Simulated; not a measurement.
# MgO (rocksalt type): the dielectric function from several functionals

Aim: the dielectric function of MgO (rocksalt type) in the independent-particle picture, and how it depends on the functional and on the gap. Plan: HSE06 for the gap; optics with PBE on 10×10×10; optics with r2SCAN on 10×10×10; optics with LDA on 10×10×10; optics with PBE and scissors to the HSE06 gap on 10×10×10.

Method: plane waves, PAW; no local fields, no excitons.

**Measured values to compare with.**

From “Infrared Optical Properties of Ferropericlase (Mg1-xFexO): Experiment and Theory”, 2007, arxiv:0704.2267, for a bulk crystal of MgO at 295 K: high-frequency dielectric constant 2.95 ± 0.1.

The results are compared with them further down.

### 1 The starting structure

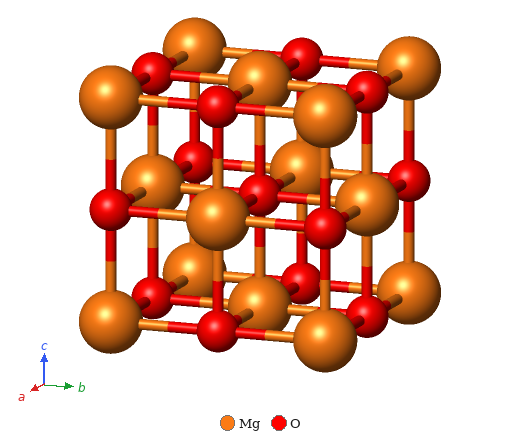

The starting structure, seen slightly off an axis (magnesium orange, oxygen red). Atoms on the faces are drawn again on the opposite ones. The cell drawn here is the conventional one.

Structure file:

```cif
data_structure
_symmetry_space_group_name_H-M 'Fm-3m'
_symmetry_Int_Tables_number 225
_cell_length_a 4.2043
_cell_length_b 4.2043
_cell_length_c 4.2043
_cell_angle_alpha 90.000
_cell_angle_beta 90.000
_cell_angle_gamma 90.000
_cell_volume 74.32
loop_
_atom_site_label
_atom_site_type_symbol
_atom_site_symmetry_multiplicity
_atom_site_Wyckoff_symbol
_atom_site_fract_x
_atom_site_fract_y
_atom_site_fract_z
_atom_site_occupancy
Mg1 Mg 4 a 0.00000 0.00000 0.00000 1
O1 O 4 b 0.50000 0.00000 0.00000 1
```

Cell and atoms come from an earlier r2SCAN relaxation.

### 2 A hybrid for the gap

Contents of input.yaml:

```yaml
crystal:
  lattice:
    - [0.0, 2.1021674168, 2.1021674168]
    - [2.1021674168, 0.0, 2.1021674168]
    - [2.1021674168, 2.1021674168, 0.0]
  atoms:
    - { symbol: Mg, position: [0.0, 0.0, 0.0] }
    - { symbol: O, position: [0.5, 0.5, 0.5] }
kpoints:
  mp_grid: { grid: [6, 6, 6] }
  band_path:
    path:
      - [0.0, 0.0, 0.0]
      - [0.5, 0.0, 0.5]
      - [0.625, 0.25, 0.625]
      - [0.375, 0.375, 0.75]
      - [0.5, 0.5, 0.5]
      - [0.5, 0.25, 0.75]
    npoints: 1
hamiltonian:
  xc: hse06
scf:
  occupations: { method: fixed }
  n_extra_bands: 4
output:
  forces: true
  stress: true
  eigenvalues: true
```

Launch:

```console
$ dft run input.yaml --threads 4 --pin off --max-ram 3686MiB --backend cpu --events-out ev --progress --plain --runs-dir out
```

The program printed, cut to the lines that bear on the results:

```text
Warning: output.stress: scf.convergence.dr2_threshold = 1e-7 eV (the SCF's general default) is looser than the 2e-10 eV advised for a printed stress (1e-10 eV for each atom of the cell: 2). What an SCF threshold leaves in a stress goes as its square root, and in the free energy as the [...]
Warning: output.stress: scf.exx.energy_threshold = 1e-6 eV is looser than the 2e-8 eV advised for a stress under a hybrid functional (1e-8 eV for each atom of the cell: 2). Every SCF of the exchange loop can meet its threshold on dr2 while the loop round them stops early: no threshold on [...]
Warning: RAYON_NUM_THREADS=4 ignored (pool sized by the plan → 4); use --threads N
scf.n_extra_bands = 4 over 8 filled bands (N_el = 16.0): the run solves 12 bands
[...]
Pseudopotentials: kind: paw
Pseudopotential: Mg, paw, valence charge 10, recommended cutoff 420 eV (normal), Mg.paw
Pseudopotential: O, paw, valence charge 6, recommended cutoff 420 eV (normal), O.paw
Functional definition: HSE06
[...]
NSCF: frozen V_eff on 6 k-points
hybrid SCF converged: 2 outer / 10 inner (+2 warm-up), last move |dexx| = 1.45e-7 eV, tail = 9.68e-9 eV
Stability not checked: this state was not tested for a lower state beside it, because the functional holds exact exchange (a hybrid, or Hartree-Fock), whose exchange loop this test does not read (fock_operator; see scf.lower_state_search)
Free energy (F): -2494.348635 eV
Frozen-core exchange: fock
[...]
E sigma→0 (E₀):  -2494.348635 eV
Fermi energy:    6.948255 eV
[...]
--- Forces (eV/Å), atoms counted from 1 ---
  atom   1  Mg    -0.00000000     0.00000000     0.00000000
  atom   2  O      0.00000000    -0.00000000    -0.00000000
[...]
--- Stress (GPa, compression-positive) ---
       -0.352846       0.000000       0.000000
        0.000000      -0.352846       0.000000
       -0.000000       0.000000      -0.352846
  P = ⅓ Tr σ = -0.3528 GPa (-3.528 kbar)
--- Band table (eV; the first three rows and the last of 16) ---
  k-point 0: bands = ["-69.6606", "-34.5312", "-34.5312", "-34.5312", "-11.8932", "6.9483", "6.9483", "6.9483", "13.4904", "24.7665", "24.7665", "24.7665"]
[...]
```

It took 11 s on 4 threads of Arm Neoverse N1, shared host; peak memory 0.57 GiB.

HSE06 puts the least direct gap over the mesh and the named points at 6.542 eV, and the least gap at 6.542 eV.

### 3 Optics, PBE

Contents of input.yaml:

```yaml
crystal:
  lattice:
    - [0.0, 2.1021674168, 2.1021674168]
    - [2.1021674168, 0.0, 2.1021674168]
    - [2.1021674168, 2.1021674168, 0.0]
  atoms:
    - { symbol: Mg, position: [0.0, 0.0, 0.0] }
    - { symbol: O, position: [0.5, 0.5, 0.5] }
kpoints:
  mp_grid: { grid: [10, 10, 10] }
hamiltonian:
  xc: pbe
scf:
  occupations: { method: fixed }
output:
  optics: { e_range: [0, 20], de: 0.05, sigma: 0.1, bands: auto }
  write_density: true
  write_potential: true
  elf: true
  volumetric_format: npy
```

Launch:

```console
$ dft run input.yaml --threads 4 --pin off --max-ram 3686MiB --backend cpu --events-out ev --progress --plain --runs-dir out
```

The program printed:

```text
Warning: RAYON_NUM_THREADS=4 ignored (pool sized by the plan → 4); use --threads N
Engine: dft, aarch64-unknown-linux-gnu
[... 3 set-up lines as earlier in the session ...]
Functional definition: PBE
  parameter kappa = 0.804
  parameter beta = 0.06672455060314922
  exchange = pbe_x(kappa = kappa, mu = beta*pi^2/3)
  correlation = pbe_c(beta = beta)
Crystal: 2 atoms, lattice volume = 18.579 Å³
Basis set: ecut = 420 eV, 339 PW (Γ)
Bands: 12, of which v1, the nominal top of the filled ones, is band 8 counted from 1 (7 counted from 0)
Symmetry: 48 space group operations
Space group: Fm-3m (ITA 225), of the structure as read, at distance tolerance 2.6e-5 Å
k-points: 47 of 1000
Non-local potential: Mg, projectors of the file, l = 0: 3, l = 1: 2, l = 2: 1
Non-local potential: O, projectors of the file, l = 0: 2, l = 1: 2, l = 2: 1
PAW form: soft (Blöchl's): semilocal exchange-correlation on the pseudo side does not see the compensation charge
PAW one-centre angular grid: Mg, 110 points (default); XC on 64 Gauss nodes
PAW one-centre angular grid: O, 110 points (default); XC on 64 Gauss nodes
Initial density: superposition of atomic densities (neutral atoms: chi_scale 0, normalization atom), corrected by the library's trained network
Initial wavefunctions: pseudopotential atomic-orbital guess
Functional: x = pbe(κ = 0.804, μ = 0.2195149727645171), c = pbe(β = 0.06672455060314922)
SCF iter   1: F=—  HF=-2494.127566 eV  |F-HF|=—  |Δ(HF+E_count)|=         —  Δρ=5.70e-4  dr2=7.32e-6  ethr=1.77e-3  ⟨swp⟩=4.6  Hψ=2940  notcnv=0  defer=80
preconditioner: auto → none  [insulator: Δε(μ)=4.795 eV  Ē_g=18.604 eV  n_scr=8 (ndim 8)  ℏωp=24.4 eV  f_vac=0.000  ε∞_Penn≈2.7]
SCF iter   2: F=—  HF=-2494.127617 eV  |F-HF|=—  |Δ(HF+E_count)|=   5.04e-5  Δρ=3.49e-4  dr2=7.08e-6  ethr=4.57e-8  ⟨swp⟩=3.7  Hψ=1698  notcnv=0  defer=91
SCF iter   3: F=—  HF=-2494.127642 eV  |F-HF|=—  |Δ(HF+E_count)|=   2.51e-5  Δρ=1.78e-4  dr2=1.08e-6  ethr=4.43e-8  ⟨swp⟩=2.7  Hψ=895  notcnv=0  defer=70
SCF iter   4: F=—  HF=-2494.127655 eV  |F-HF|=—  |Δ(HF+E_count)|=   1.32e-5  Δρ=6.79e-5  dr2=3.68e-7  ethr=6.75e-9  ⟨swp⟩=2.0  Hψ=875  notcnv=0  defer=28
SCF iter   5: F=—  HF=-2494.127657 eV  |F-HF|=—  |Δ(HF+E_count)|=   1.57e-6  Δρ=1.89e-5  dr2=3.05e-8  ethr=2.30e-9  ⟨swp⟩=2.0  Hψ=752  notcnv=0  defer=32
SCF iter   6: F=—  HF=-2494.127657 eV  |F-HF|=—  |Δ(HF+E_count)|=   1.38e-8  Δρ=1.45e-6  dr2=1.73e-10  ethr=1.91e-10  ⟨swp⟩=2.0  Hψ=940  notcnv=0  defer=32
SCF iter   7: F=-2494.127657 eV  HF=-2494.127657 eV  |F-HF|=9.09e-12  |Δ(HF+E_count)|=  1.61e-10  Δρ=3.22e-7  dr2=8.19e-12  ethr=1.00e-12  ⟨swp⟩=3.8  Hψ=2467  notcnv=0
SCF 1 converged in 7 iterations: F = -2494.127657 eV  dr2 = 8.19e-12
NSCF: frozen V_eff on 47 k-points
Optics k sum: 0 of 47 k-points
[...]
NSCF: frozen V_eff on 1 k-points
NSCF: frozen V_eff on 1 k-points
output.optics: what the bands over the 35 summed would add to eps1, eps2 and the energy-loss function is held between a lower and an upper bound (4 Lanczos steps). eps1, eps2 and their loss function (loss_summed_bands) are given on every row as the summed bands alone make them. Along an axis, on a row where the two bounds hold the loss function to about 1 % of the greater of itself and 0.5 % of |1/eps|, its cell (loss_completed) is given, with the completed eps1 and eps2 that it is formed of (a cell that is left empty reads nan in the table and null in the record). The two bounds hold it so along every axis on all 401 rows up to 20.000 eV. The run works to bound the rows up to 44.797 eV and no higher ones: a peak of the loss function over that energy may be left empty with no warning. To have the run work for it, set output.optics.bands.spectra_wanted_up_to to a higher energy. perfect_screening_sum, loss_f_sum_n_eff and, beside carriers, perfect_screening_limit are those of loss_summed_bands: over the bounded function the two sums would run over rows that are not all bounded, and lack what the bands left out lay past the top of the energy grid. Bounded is said of the bands left out alone, which are those that the basis at basis.ecutwfc holds: it says nothing of that cutoff, of the k-point mesh, of what the sum inside its cells errs by (eps2_relative_error), of the factors of all_electron_strengths, nor of how far the SCF is converged. The bands left out are taken at the k-points, and what their mean over the points' cells stands off that by is in neither bound: the run's estimate of it, which the test of a row counts in, is 0.01 % of |eps| at the most among the values given; where the mean stood off by over 0.5 % the points' spread read 0.1 to 3 times that
SCF converged after 7 iterations
Free energy (F): -2494.127657 eV
Harris-Foulkes:  -2494.127657 eV  (|F-HF|=9.09e-12)
Internal energy: -2494.127657 eV  (E = F + TS)
E sigma→0 (E₀):  -2494.127657 eV
Fermi energy:    8.203447 eV
--- Per-component energies (eV) ---
  E_band       = -291.379133
  E_kinetic    = 256.012323
  E_local      = -1598.949169  (includes V_loc(G=0)·N_el)
  E_nonlocal   = 142.825684
  E_hartree    = 553.136241
  E_xc         = -105.343230
  E_vxc        = -135.004097  (∫ρ·V_xc dr)
  E_paw        = -450.075602  (= ΣΔE_a)
  E_vpaw       = -62.538972  (= ΣTr[D̂ρ^β])
  E_aug_tail   = 0.002520  (compensation charges beyond the density's cutoff)
  E_ewald      = -1291.736425
  E_smearing   = -0.000000  (= −TS)
  E_closure    = 0.000000  (closes the sum)
  Σ components = -2494.127657   (vs F -2494.127657, Δ=0.00e0)
--- Band table (eV; the first three rows and the last of 47) ---
  k-point 0: bands = ["-64.0734", "-30.7936", "-30.7936", "-30.7936", "-9.0767", "8.2034", "8.2034", "8.2034", "13.0004", "24.0570", "24.0570", "24.0570"]
  k-point 1: bands = ["-64.0726", "-30.8022", "-30.7945", "-30.7945", "-8.9665", "7.5528", "8.1356", "8.1356", "13.6271", "22.7999", "24.2977", "24.2977"]
  k-point 2: bands = ["-64.0703", "-30.8244", "-30.7967", "-30.7967", "-8.6639", "6.2299", "7.9635", "7.9635", "14.8225", "21.2869", "24.7884", "24.7884"]
  k-point 46: bands = ["-64.0616", "-30.8527", "-30.8387", "-30.8250", "-7.4646", "4.8727", "5.6787", "6.4680", "19.2540", "20.1288", "20.4493", "24.2267"]
```

Run time: 6.8 s. Hardware: 4 threads of Arm Neoverse N1, shared host; peak memory 0.59 GiB.

From the head of optics.tsv:

```
# eps_inf(xx yy zz) = 3.251776 3.251776 3.251776
# eps_inf_bands = all
# eps_inf_summed_bands(xx yy zz) = 3.231488 3.231488 3.231488
# eps_inf_completed(xx yy zz) = 3.251776 3.251776 3.251776
# eps2_relative_error = 0.0006
# eps_inf_relative_error = 0.0038
# f_sum_n_eff(xx yy zz) = 10.240114 10.240114 10.240114 of n_electrons = 16.000000
# n_bands = 35
# n_bands_set_by = photon_energy
# valid_up_to_ev = 61.349236
# least_direct_gap_ev = 4.796964e0 at k(fractional) = 0.000000 0.000000 0.000000, k_point = 0, channel = 0, bands = 7 8 (counted from 0)
```

The dielectric function from optics.tsv (isotropic), one row in 7 (narrow peaks fall between the rows):

```
E (eV)  ε₂ xx  ε₁ xx
  4.55   0.00   3.98
  4.90   0.29   4.37
  5.25   0.62   4.29
  5.60   0.78   4.24
  5.95   0.90   4.22
  6.30   1.01   4.22
  6.65   1.10   4.24
  7.00   1.21   4.30
  7.35   1.33   4.40
  7.70   1.50   4.55
  8.05   1.76   4.79
  8.40   2.33   5.19
  8.75   3.73   4.35
  9.10   3.40   3.54
  9.45   3.12   3.26
  9.80   2.91   3.23
 10.15   2.77   3.45
 10.50   3.03   4.36
 10.85   5.19   4.39
 11.20   5.81   1.86
 11.55   4.42   0.38
 11.90   3.47   0.57
 12.25   3.11   0.71
 12.60   2.83   0.80
 12.95   2.90   0.83
 13.30   2.28   0.29
 13.65   1.84   1.25
 14.00   2.53   1.69
 14.35   2.60   1.27
 14.70   2.51   1.65
 15.05   3.30   1.57
 15.40   3.98   0.50
 15.75   3.01  -0.21
 16.10   2.62   0.05
 16.45   2.77   0.11
 16.80   2.68  -0.24
 17.15   2.25  -0.16
 17.50   2.20  -0.15
 17.85   2.38  -0.07
 18.20   2.77  -1.22
 18.55   1.52  -1.29
 18.90   1.03  -0.94
 19.25   0.85  -0.75
 19.60   0.69  -0.48
 19.95   0.64  -0.27
```

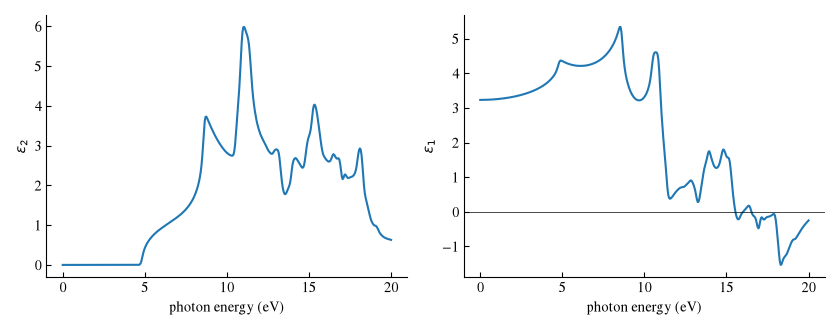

Imaginary (left) and real part (right) of the dielectric function.

Tallest peaks of ε₂: 3.7 at 8.75 eV, 6.0 at 11.05 eV, 4.0 at 15.35 eV.

### 4 Optics, r2SCAN

Changes to input.yaml since step 3:

```diff
@@ -11,3 +11,3 @@
 hamiltonian:
-  xc: pbe
+  xc: r2scan
 scf:
@@ -16,5 +16 @@
   optics: { e_range: [0, 20], de: 0.05, sigma: 0.1, bands: auto }
-  write_density: true
-  write_potential: true
-  elf: true
-  volumetric_format: npy
```

Launch:

```console
$ dft run input.yaml --threads 4 --pin off --max-ram 3686MiB --backend cpu --events-out ev --progress --plain --runs-dir out
```

The program printed:

```text
Warning: RAYON_NUM_THREADS=4 ignored (pool sized by the plan → 4); use --threads N
[... 2 set-up lines as earlier in the session ...]
Pseudopotential: Mg, paw, valence charge 10, recommended cutoff 500 eV (meta_gga), Mg.paw
Pseudopotential: O, paw, valence charge 6, recommended cutoff 500 eV (meta_gga), O.paw
Functional definition: r2SCAN
  parameter k0 = 0.174
  parameter k1 = 0.065
  parameter a1 = 4.9479
  exchange = r2scan_x(k0 = k0, k1 = k1, a1 = a1)
  correlation = r2scan_c
Crystal: 2 atoms, lattice volume = 18.579 Å³
Basis set: ecut = 500 eV, 459 PW (Γ), exchange–correlation on 96×96×96 points (64 copies of the dense FFT grid, shifted against one another)
Bands: 12, of which v1, the nominal top of the filled ones, is band 8 counted from 1 (7 counted from 0)
[... 2 set-up lines as earlier in the session ...]
k-points: 47 of 1000
[... 3 set-up lines as earlier in the session ...]
PAW frozen core: Mg, regenerated for the run's functional (the file was generated under x = pbe(κ = 0.804, μ = 0.2195149727645171), c = pbe(β = 0.06672455060314922))
PAW frozen core: O, regenerated for the run's functional (the file was generated under x = pbe(κ = 0.804, μ = 0.2195149727645171), c = pbe(β = 0.06672455060314922))
PAW one-centre angular grid: Mg, 302 points (default); XC on 224 Gauss nodes
PAW one-centre angular grid: O, 302 points (default); XC on 160 Gauss nodes
[... 2 set-up lines as earlier in the session ...]
Functional: x = r2scan, c = r2scan; τ floored in thin density (d = 2e-4 eV/Å³)
SCF iter   1: F=—  HF=-2498.250903 eV  |F-HF|=—  |Δ(HF+E_count)|=         —  Δρ=9.83e-3  dr2=1.03e-2  dr2_τ=7.15e-2  ethr=1.77e-3  ⟨swp⟩=4.7  Hψ=2985  notcnv=0  defer=80
preconditioner: auto → none  [insulator: Δε(μ)=5.604 eV  Ē_g=20.069 eV  n_scr=8 (ndim 8)  ℏωp=24.4 eV  f_vac=0.000  ε∞_Penn≈2.5]
SCF iter   2: F=—  HF=-2498.334969 eV  |F-HF|=—  |Δ(HF+E_count)|=   8.41e-2  Δρ=4.72e-3  dr2=1.63e-3  dr2_τ=2.33e-4  ethr=6.46e-5  ⟨swp⟩=2.9  Hψ=1475  notcnv=0  defer=92
SCF iter   3: F=—  HF=-2498.335019 eV  |F-HF|=—  |Δ(HF+E_count)|=   5.02e-5  Δρ=9.54e-4  dr2=8.53e-5  dr2_τ=1.43e-5  ethr=1.02e-5  ⟨swp⟩=3.0  Hψ=851  notcnv=0  defer=92
SCF iter   4: F=—  HF=-2498.335014 eV  |F-HF|=—  |Δ(HF+E_count)|=   5.66e-6  Δρ=2.18e-4  dr2=5.68e-6  dr2_τ=8.79e-7  ethr=5.33e-7  ⟨swp⟩=2.0  Hψ=724  notcnv=0  defer=43
SCF iter   5: F=—  HF=-2498.335010 eV  |F-HF|=—  |Δ(HF+E_count)|=   3.39e-6  Δρ=2.82e-5  dr2=7.75e-8  dr2_τ=1.85e-8  ethr=3.55e-8  ⟨swp⟩=2.0  Hψ=736  notcnv=0
SCF iter   6: F=—  HF=-2498.335011 eV  |F-HF|=—  |Δ(HF+E_count)|=   1.01e-6  Δρ=8.53e-6  dr2=2.53e-9  dr2_τ=1.05e-9  ethr=4.84e-10  ⟨swp⟩=2.1  Hψ=836  notcnv=0
SCF iter   7: F=—  HF=-2498.335011 eV  |F-HF|=—  |Δ(HF+E_count)|=   1.60e-9  Δρ=1.55e-6  dr2=4.65e-10  dr2_τ=1.83e-11  ethr=1.58e-11  ⟨swp⟩=2.0  Hψ=852  notcnv=0
SCF iter   8: F=-2498.335011 eV  HF=-2498.335011 eV  |F-HF|=1.36e-12  |Δ(HF+E_count)|=  1.10e-10  Δρ=1.82e-7  dr2=5.47e-12  dr2_τ=1.18e-13  ethr=1.00e-12  ⟨swp⟩=2.9  Hψ=2220  notcnv=0
SCF 1 converged in 8 iterations: F = -2498.335011 eV  dr2 = 5.47e-12
NSCF: frozen V_eff on 47 k-points
Optics k sum: 0 of 47 k-points
[...]
NSCF: frozen V_eff on 1 k-points
NSCF: frozen V_eff on 1 k-points
output.optics: what the bands over the 35 summed would add to eps1, eps2 and the energy-loss function is held between a lower and an upper bound (4 Lanczos steps). eps1, eps2 and their loss function (loss_summed_bands) are given on every row as the summed bands alone make them. Along an axis, on a row where the two bounds hold the loss function to about 1 % of the greater of itself and 0.5 % of |1/eps|, its cell (loss_completed) is given, with the completed eps1 and eps2 that it is formed of (a cell that is left empty reads nan in the table and null in the record). The two bounds hold it so along every axis on all 401 rows up to 20.000 eV. The run works to bound the rows up to 44.797 eV and no higher ones: a peak of the loss function over that energy may be left empty with no warning. To have the run work for it, set output.optics.bands.spectra_wanted_up_to to a higher energy. perfect_screening_sum, loss_f_sum_n_eff and, beside carriers, perfect_screening_limit are those of loss_summed_bands: over the bounded function the two sums would run over rows that are not all bounded, and lack what the bands left out lay past the top of the energy grid. Bounded is said of the bands left out alone, which are those that the basis at basis.ecutwfc holds: it says nothing of that cutoff, of the k-point mesh, of what the sum inside its cells errs by (eps2_relative_error), of the factors of all_electron_strengths, nor of how far the SCF is converged. The bands left out are taken at the k-points, and what their mean over the points' cells stands off that by is in neither bound: the run's estimate of it, which the test of a row counts in, is 0.00 % of |eps| at the most among the values given; where the mean stood off by over 0.5 % the points' spread read 0.1 to 3 times that
SCF converged after 8 iterations
Free energy (F): -2498.335011 eV
Harris-Foulkes:  -2498.335011 eV  (|F-HF|=1.36e-12)
Internal energy: -2498.335011 eV  (E = F + TS)
E sigma→0 (E₀):  -2498.335011 eV
Fermi energy:    7.786032 eV
--- Per-component energies (eV) ---
  E_band       = -311.230277
  E_kinetic    = 256.748521
  E_local      = -1601.532046  (includes V_loc(G=0)·N_el)
  E_nonlocal   = 142.538096
  E_hartree    = 554.981825
  E_xc         = -103.294048
  E_vxc        = -149.071031  (∫ρ·V_xc dr)
  E_paw        = -455.983817  (= ΣΔE_a)
  E_vpaw       = -79.515516  (= ΣTr[D̂ρ^β])
  E_aug_tail   = 0.001032  (compensation charges beyond the density's cutoff)
  E_vtau       = 9.637003  (kinetic-family band-sum trace: ∫τ·v_τ [+ j·A + Jᵃ·Aᵃ] dr)
  E_ewald      = -1291.736425
  E_core_change = -0.058149  (= ΣΔE_core)
  E_smearing   = -0.000000  (= −TS)
  E_closure    = 0.000000  (closes the sum)
  Σ components = -2498.335011   (vs F -2498.335011, Δ=0.00e0)
--- Band table (eV; the first three rows and the last of 47) ---
  k-point 0: bands = ["-67.1170", "-32.1957", "-32.1957", "-32.1957", "-10.4451", "7.7860", "7.7860", "7.7860", "13.4709", "24.6428", "24.6428", "24.6428"]
  k-point 1: bands = ["-67.1163", "-32.2042", "-32.1965", "-32.1965", "-10.3364", "7.1584", "7.7159", "7.7159", "14.0836", "23.4063", "24.8979", "24.8979"]
  k-point 2: bands = ["-67.1142", "-32.2263", "-32.1986", "-32.1986", "-10.0386", "5.8406", "7.5382", "7.5382", "15.2953", "21.9060", "25.4320", "25.4320"]
  k-point 46: bands = ["-67.1060", "-32.2530", "-32.2395", "-32.2265", "-8.8748", "4.4403", "5.2475", "6.0422", "19.8277", "20.9121", "21.1261", "24.9982"]
```

Run time: 9.7 s. Hardware: 4 threads of Arm Neoverse N1, shared host; peak memory 0.64 GiB.

optics.tsv begins:

```
# eps_inf(xx yy zz) = 2.963379 2.963379 2.963379
# eps_inf_bands = all
# eps_inf_summed_bands(xx yy zz) = 2.943449 2.943449 2.943449
# eps_inf_completed(xx yy zz) = 2.963379 2.963379 2.963379
# eps2_relative_error = 0.0005
# eps_inf_relative_error = 0.0039
# f_sum_n_eff(xx yy zz) = 10.704235 10.704235 10.704235 of n_electrons = 16.000000
# n_bands = 35
# n_bands_set_by = photon_energy
# valid_up_to_ev = 63.643142
# least_direct_gap_ev = 5.684884e0 at k(fractional) = 0.000000 0.000000 0.000000, k_point = 0, channel = 0, bands = 7 8 (counted from 0)
```

The dielectric function from optics.tsv (isotropic), one row in 10 (narrow peaks fall between the rows):

```
E (eV)  ε₂ xx  ε₁ xx
  5.45   0.00   3.69
  5.95   0.41   4.00
  6.45   0.66   3.94
  6.95   0.81   3.93
  7.45   0.94   3.96
  7.95   1.08   4.04
  8.45   1.25   4.20
  8.95   1.55   4.48
  9.45   2.54   5.03
  9.95   3.16   3.51
 10.45   2.82   3.13
 10.95   2.59   3.20
 11.45   2.88   4.16
 11.95   5.43   3.19
 12.45   4.31   0.69
 12.95   3.19   0.65
 13.45   2.75   0.76
 13.95   2.63   0.96
 14.45   1.96   0.43
 14.95   1.50   1.51
 15.45   2.48   1.55
 15.95   2.74   1.48
 16.45   3.45   1.41
 16.95   3.02   0.24
 17.45   2.69   0.29
 17.95   2.72  -0.22
 18.45   2.11  -0.22
 18.95   2.07  -0.06
 19.45   2.61  -0.93
 19.95   1.17  -1.01
```

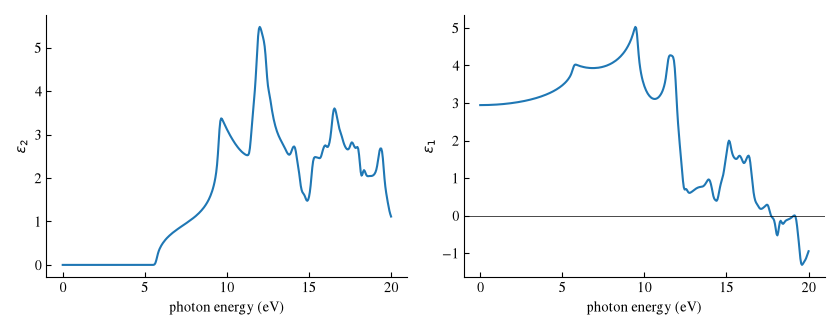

ε₂ and ε₁ against photon energy, from the bands summed.

Tallest peaks of ε₂: 3.4 at 9.65 eV, 5.5 at 12.00 eV, 3.6 at 16.55 eV.

(Part 1 of 2 ends here.)
